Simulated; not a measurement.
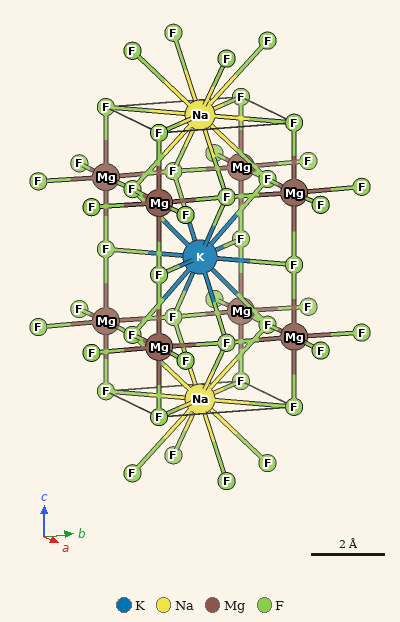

Figure 1. The structure (ball-and-stick view of the cell of the calculation, seen slightly off an axis; bonded neighbours outside the cell are drawn too). An atom can appear more than once, as a periodic image.

**KNaMg2F6: single-point calculation**

- system: KNaMg2F6 (P4/mmm, 10 atoms in the cell)
- method: DFT LDA, scalar-relativistic, plane waves, PAW, no spin polarisation

The structure derives from a Materials Project entry.

Input file
```yaml
crystal:
  lattice:
    - [4.007581, 0.0, 0.0]
    - [0.0, 4.007581, 0.0]
    - [0.0, 0.0, 7.99487]
  atoms:
    - { symbol: K, position: [0.5, 0.5, 0.5] }
    - { symbol: Na, position: [0.5, 0.5, 0.0] }
    - { symbol: Mg, position: [0.0, 0.0, 0.246633] }
    - { symbol: Mg, position: [0.0, 0.0, 0.753367] }
    - { symbol: F, position: [0.5, 0.0, 0.24352] }
    - { symbol: F, position: [0.5, 0.0, 0.75648] }
    - { symbol: F, position: [0.0, 0.5, 0.75648] }
    - { symbol: F, position: [0.0, 0.5, 0.24352] }
    - { symbol: F, position: [0.0, 0.0, 0.0] }
    - { symbol: F, position: [0.0, 0.0, 0.5] }
basis:
  ecutwfc: 420
  fft_grid_basis: typed
kpoints:
  mp_grid: { grid: [6, 6, 4] }
hamiltonian:
  xc: lda
  pseudopotentials: { kind: paw }
scf:
  occupations: { method: gaussian, width: 0.05 }
output:
  forces: true
  stress: true
  eigenvalues: true
  bader: true
  write_density: true
  volumetric_format: npy
  elf: true
```

Hardware: 2 threads of Arm Neoverse N1, 98 GiB of memory available, shared host.

Launched with:
```bash
dft run input.yaml --threads 2 --pin off --max-ram 4096MiB --backend cpu --events-out ev --progress --plain --runs-dir out
```

Log
```
Engine: dft, aarch64-unknown-linux-gnu
Pseudopotentials: kind: paw
Pseudopotential: K, paw, valence charge 9, recommended cutoff 420 eV (normal), K.paw
Pseudopotential: Na, paw, valence charge 9, recommended cutoff 420 eV (normal), Na.paw
Pseudopotential: Mg, paw, valence charge 10, recommended cutoff 420 eV (normal), Mg.paw
Pseudopotential: F, paw, valence charge 7, recommended cutoff 420 eV (normal), F.paw
Functional definition: SPW92
  exchange = slater_x
  correlation = pw_c
Crystal: 10 atoms, lattice volume = 128.403 Å³
Basis set: ecut = 420 eV, 2475 PW (Γ)
Bands: 50, of which v1, the nominal top of the filled ones, is band 40 counted from 1 (39 counted from 0)
Symmetry: 16 space group operations
Space group: P4/mmm (ITA 123), of the structure as read, at distance tolerance 5.0e-5 Å
k-points: 30 of 144
Non-local potential: K, projectors of the file, l = 0: 3, l = 1: 2, l = 2: 2
Non-local potential: Na, projectors of the file, l = 0: 3, l = 1: 2, l = 2: 1
Non-local potential: Mg, projectors of the file, l = 0: 3, l = 1: 2, l = 2: 1
Non-local potential: F, projectors of the file, l = 0: 2, l = 1: 2, l = 2: 1
PAW form: soft (Blöchl's): semilocal exchange-correlation on the pseudo side does not see the compensation charge
PAW frozen core: K, regenerated for the run's functional, and the local potential with it (the file was generated under x = pbe(κ = 0.804, μ = 0.2195149727645171), c = pbe(β = 0.06672455060314922))
PAW frozen core: Na, regenerated for the run's functional, and the local potential with it (the file was generated under x = pbe(κ = 0.804, μ = 0.2195149727645171), c = pbe(β = 0.06672455060314922))
PAW frozen core: Mg, regenerated for the run's functional, and the local potential with it (the file was generated under x = pbe(κ = 0.804, μ = 0.2195149727645171), c = pbe(β = 0.06672455060314922))
PAW frozen core: F, regenerated for the run's functional, and the local potential with it (the file was generated under x = pbe(κ = 0.804, μ = 0.2195149727645171), c = pbe(β = 0.06672455060314922))
PAW one-centre angular grid: K, 110 points (default); XC on 64 Gauss nodes
PAW one-centre angular grid: Na, 110 points (default); XC on 64 Gauss nodes
PAW one-centre angular grid: Mg, 110 points (default); XC on 64 Gauss nodes
PAW one-centre angular grid: F, 110 points (default); XC on 64 Gauss nodes
Initial density: superposition of atomic densities (neutral atoms: chi_scale 0, normalization atom), corrected by the library's trained network
Initial wavefunctions: pseudopotential atomic-orbital guess
Functional: x = slater, c = lda
SCF iter   1: F=—  HF=-11544.749187 eV  |F-HF|=—  |Δ(HF+E_count)|=         —  Δρ=1.95e-2  dr2=3.45e-1  ethr=1.77e-3  ⟨swp⟩=7.8  Hψ=6663  notcnv=0  defer=14
preconditioner: auto → Resta (q_TF=auto, 2.521 Å⁻¹)  ε∞=2.8  [insulator: Δε(μ)=5.786 eV  Ē_g=19.164 eV  σ=0.050 eV  W_gap=1.00  n_scr=38 (ndim 8)  ℏωp=25.8 eV  f_vac=0.086  D(μ)=0.00/eV (n_scr^D=0)  ε∞_Penn≈2.8]
SCF iter   2: F=—  HF=-11544.638829 eV  |F-HF|=—  |Δ(HF+E_count)|=   1.10e-1  Δρ=5.30e-3  dr2=1.11e-2  ethr=4.31e-4  ⟨swp⟩=2.0  Hψ=2740  notcnv=0  defer=117
SCF iter   3: F=—  HF=-11544.634569 eV  |F-HF|=—  |Δ(HF+E_count)|=   4.26e-3  Δρ=2.01e-3  dr2=3.25e-3  ethr=1.38e-5  ⟨swp⟩=2.1  Hψ=2374  notcnv=0  defer=118
SCF iter   4: F=—  HF=-11544.633765 eV  |F-HF|=—  |Δ(HF+E_count)|=   8.04e-4  Δρ=9.40e-4  dr2=6.37e-4  ethr=4.06e-6  ⟨swp⟩=1.0  Hψ=1382  notcnv=0  defer=118
SCF iter   5: F=—  HF=-11544.633508 eV  |F-HF|=—  |Δ(HF+E_count)|=   2.57e-4  Δρ=2.07e-4  dr2=3.68e-5  ethr=7.96e-7  ⟨swp⟩=2.5  Hψ=2172  notcnv=0  defer=118
SCF iter   6: F=—  HF=-11544.633502 eV  |F-HF|=—  |Δ(HF+E_count)|=   6.49e-6  Δρ=5.87e-5  dr2=3.40e-6  ethr=4.60e-8  ⟨swp⟩=2.0  Hψ=2497  notcnv=0  defer=118
SCF iter   7: F=—  HF=-11544.633501 eV  |F-HF|=—  |Δ(HF+E_count)|=   6.87e-7  Δρ=1.40e-5  dr2=1.66e-7  ethr=4.25e-9  ⟨swp⟩=2.0  Hψ=2131  notcnv=0  defer=118
SCF iter   8: F=-11544.633501 eV  HF=-11544.633501 eV  |F-HF|=5.14e-9  |Δ(HF+E_count)|=   5.29e-8  Δρ=4.16e-6  dr2=1.88e-8  ethr=1.25e-10  ⟨swp⟩=9.9  Hψ=6488  notcnv=0
SCF 1 converged in 8 iterations: F = -11544.633501 eV  dr2 = 1.88e-8
  greatest PAW one-centre occupation: 1.000 electrons in one spin orbital (limit 2), on the Mg atom at site 3 (counted from 0), in its partial waves of l = 1
```

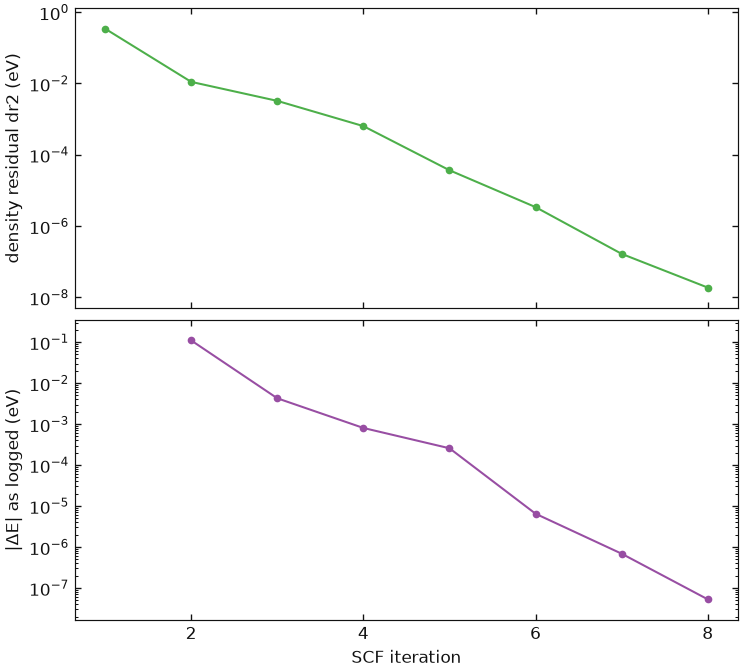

Figure 2. Convergence of the self-consistent field: density residual dr2 and size of the energy change against the SCF iteration. The residual falls at every step.

```
SCF converged after 8 iterations
Free energy (F): -11544.633501 eV
Harris-Foulkes:  -11544.633501 eV  (|F-HF|=5.14e-9)
Internal energy: -11544.633501 eV  (E = F + TS)
E sigma→0 (E₀):  -11544.633501 eV
Fermi energy:    4.587617 eV
--- Per-component energies (eV) ---
  E_band       = -1204.340664
  E_kinetic    = 1763.219338
  E_local      = -8318.109225  (includes V_loc(G=0)·N_el)
  E_nonlocal   = 777.254528
  E_hartree    = 3000.688659
  E_xc         = -699.954916
  E_vxc        = -898.178202  (∫ρ·V_xc dr)
  E_paw        = -2654.928490  (= ΣΔE_a)
  E_vpaw       = -529.919779  (= ΣTr[D̂ρ^β])
  E_aug_tail   = 0.011988  (compensation charges beyond the density's cutoff)
  E_ewald      = -5414.194241
  E_core_change = 1.378859  (= ΣΔE_core)
  E_smearing   = -0.000000  (= −TS)
  E_closure    = -0.000000  (closes the sum)
  Σ components = -11544.633501   (vs F -11544.633501, Δ=0.00e0)
--- Forces (eV/Å), atoms counted from 1 ---
  atom   1  K     -0.00000000    -0.00000000     0.00000000
  atom   2  Na     0.00000000     0.00000000     0.00000000
  atom   3  Mg     0.00000000     0.00000000    -0.04915319
  atom   4  Mg     0.00000000     0.00000000     0.04915319
  atom   5  F      0.00000000     0.00000000     0.04028313
  atom   6  F      0.00000000     0.00000000    -0.04028313
  atom   7  F      0.00000000     0.00000000    -0.04028313
  atom   8  F      0.00000000     0.00000000     0.04028313
  atom   9  F      0.00000000     0.00000000     0.00000000
  atom  10  F     -0.00000000    -0.00000000     0.00000000
  max |Σ_I F_I| component: 4.64e-29 eV/Å
--- Stress (GPa, compression-positive) ---
       -7.087140       0.000000       0.000000
        0.000000      -7.087140       0.000000
        0.000000       0.000000      -6.904014
  P = ⅓ Tr σ = -7.0261 GPa (-70.261 kbar)
--- Band table (eV; the first three rows and the last of 30) ---
  k-point 0: bands = ["-68.4078", "-68.4077", "-45.9475", "-35.8576", "-35.8507", "-35.8507", "-35.8506", "-35.8505", "-35.8505", "-23.8350", "-18.4999", "-18.4379", "-18.4379", "-18.1994", "-17.9284", "-17.6940", "-17.4900", "-17.4813", "-17.4759", "-7.5360", "-7.5139", "-7.5139", "-0.9703", "-0.9703", "-0.9602", "-0.7257", "-0.7257", "-0.6797", "-0.0161", "0.6020", "0.6020", "0.7061", "0.9306", "0.9398", "0.9398", "1.0276", "1.0276", "1.1551", "1.1570", "1.1570", "7.6223", "10.5665", "10.8747", "11.5339", "12.4204", "13.5874", "13.5874", "13.6985", "14.4951", "15.5802"]
  k-point 1: bands = ["-68.4078", "-68.4077", "-45.9475", "-35.8566", "-35.8516", "-35.8507", "-35.8507", "-35.8506", "-35.8506", "-23.8350", "-18.5011", "-18.4379", "-18.4379", "-18.1750", "-17.9786", "-17.6525", "-17.4904", "-17.4888", "-17.4825", "-7.5360", "-7.5139", "-7.5139", "-0.9516", "-0.9516", "-0.9470", "-0.7738", "-0.7575", "-0.7575", "0.1961", "0.6565", "0.6565", "0.7377", "0.8961", "0.9085", "0.9085", "0.9975", "1.0410", "1.0410", "1.1311", "1.1311", "7.8728", "9.7302", "11.3071", "11.5662", "12.8209", "13.5830", "13.5830", "13.7045", "14.5639", "15.5117"]
  k-point 2: bands = ["-68.4078", "-68.4077", "-45.9475", "-35.8547", "-35.8535", "-35.8506", "-35.8506", "-35.8506", "-35.8506", "-23.8350", "-18.5023", "-18.4379", "-18.4379", "-18.1363", "-18.0368", "-17.6105", "-17.5119", "-17.4865", "-17.4848", "-7.5360", "-7.5139", "-7.5139", "-0.9242", "-0.9242", "-0.8920", "-0.8891", "-0.7968", "-0.7968", "0.5733", "0.6538", "0.7360", "0.7360", "0.8151", "0.8160", "0.8539", "0.8539", "1.0606", "1.0606", "1.0973", "1.0973", "8.3167", "9.0259", "11.4338", "11.5993", "13.2152", "13.5787", "13.5787", "13.7106", "15.0211", "15.1195"]
  k-point 29: bands = ["-68.4076", "-68.4076", "-45.9470", "-35.8571", "-35.8571", "-35.8570", "-35.8570", "-35.8543", "-35.8531", "-23.7951", "-18.4647", "-18.4647", "-18.4445", "-17.7569", "-17.6621", "-17.6621", "-17.6493", "-17.6399", "-17.6399", "-7.6830", "-7.6830", "-7.5766", "-2.0782", "-2.0276", "-0.6064", "-0.4609", "-0.3005", "-0.3005", "0.0327", "0.0461", "0.0461", "0.1663", "0.4121", "0.4142", "1.1810", "1.1810", "1.2876", "1.2876", "1.5333", "1.5352", "11.5811", "11.7079", "11.8369", "11.8369", "13.2355", "13.6362", "13.6362", "14.0441", "14.0900", "14.0900"]
--- Bader charges: 10 sites ---
  site symbol  charge [e]  shift [e]
     0      K      0.8664     0.0000
     1     Na      0.9156     0.0000
     2     Mg      1.7557     0.0056
     3     Mg      1.7557     0.0056
     4      F     -0.8825     0.0019
     5      F     -0.8825     0.0019
     6      F     -0.8825     0.0019
     7      F     -0.8825     0.0019
     8      F     -0.8884     0.0022
     9      F     -0.8751     0.0016
  estimated error of the sums over rays = 3.6e-4 e
```

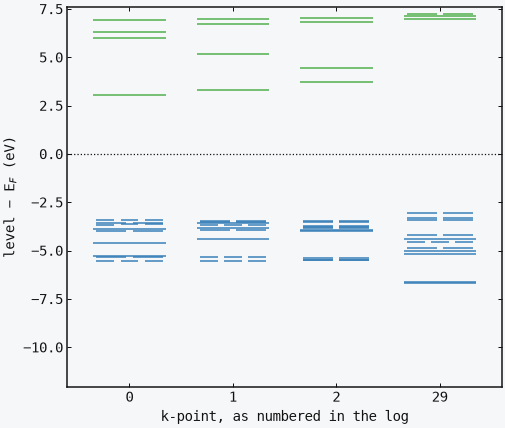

Figure 3. Kohn–Sham levels near the Fermi level (dotted) at the few k-points that the log prints; levels within 0.02 eV of each other stand side by side. Among these points the highest filled and lowest empty levels are 6.09 eV apart; the gap on the full mesh, 6.07 eV, has an edge at a point that isn't printed.

Results in brief

```json
{"quantity": "outcome", "value": "converged"}
{"quantity": "space group (tolerance 0.01 Å)", "value": "P4/mmm (123)"}
{"quantity": "electrons treated", "value": "80"}
{"quantity": "free energy", "value": "−11544.6335 eV"}
{"quantity": "Fermi energy", "value": "4.588 eV"}
{"quantity": "gap on the k-point mesh", "value": "6.07 eV"}
{"quantity": "pressure", "value": "−7.03 GPa"}
{"quantity": "largest force (length of the vector)", "value": "0.049 eV/Å"}
{"quantity": "wall time", "value": "45 s (CPU time 89 s)"}
{"quantity": "peak memory", "value": "0.45 GiB"}
```

The cell is under a tension of 7.0 GPa at this level, so it is not at its equilibrium volume.
